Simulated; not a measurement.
# The band structure of MoSe₂

MoSe₂ (space group P6₃/mmc, No. 194); a = 3.288 Å and c = 12.900 Å. The bands below were taken from an LDA calculation by the program (a plane-wave cutoff of 420 eV and 12 × 12 × 2 k-points). Dots are the computed points. Zero is the top of the valence band.

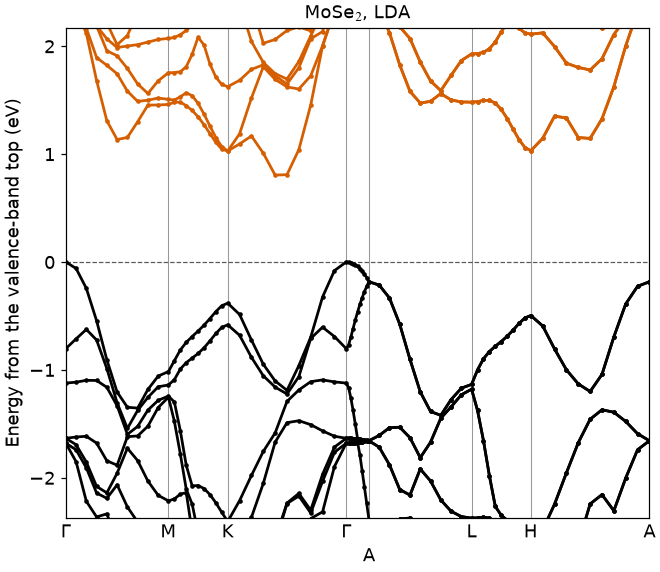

On the lines shown, the highest filled state is at Γ, the lowest empty one between K and Γ (about 40 % of the way from K). The gap between them is 0.81 eV and indirect; the smallest vertical gap is 1.41 eV, at K. LDA as a rule gives too small a gap, so the measured one is probably larger. The run leaves out spin–orbit coupling, which splits some of these bands by up to a few tenths of an eV.

| point | highest filled (eV) | lowest empty (eV) | difference (eV) |
| --- | --- | --- | --- |
| Γ | 0.00 | 2.44 | 2.44 |
| M | −1.02 | 1.46 | 2.48 |
| K | −0.38 | 1.03 | 1.41 |
| A | −0.18 | 2.46 | 2.64 |
| L | −1.14 | 1.48 | 2.62 |
| H | −0.50 | 1.03 | 1.53 |

Some of these levels lie outside the frame of the plot.

Cost of the run (SCF and bands, LDA, MoSe2, 6 atoms, k-mesh 12×12×2, cutoff 420 eV): 19 s of wall time on 1 × NVIDIA H100 80GB HBM3 (shared by up to 6 runs) with 3 threads of AMD EPYC 7R13 (Zen 3), shared host.
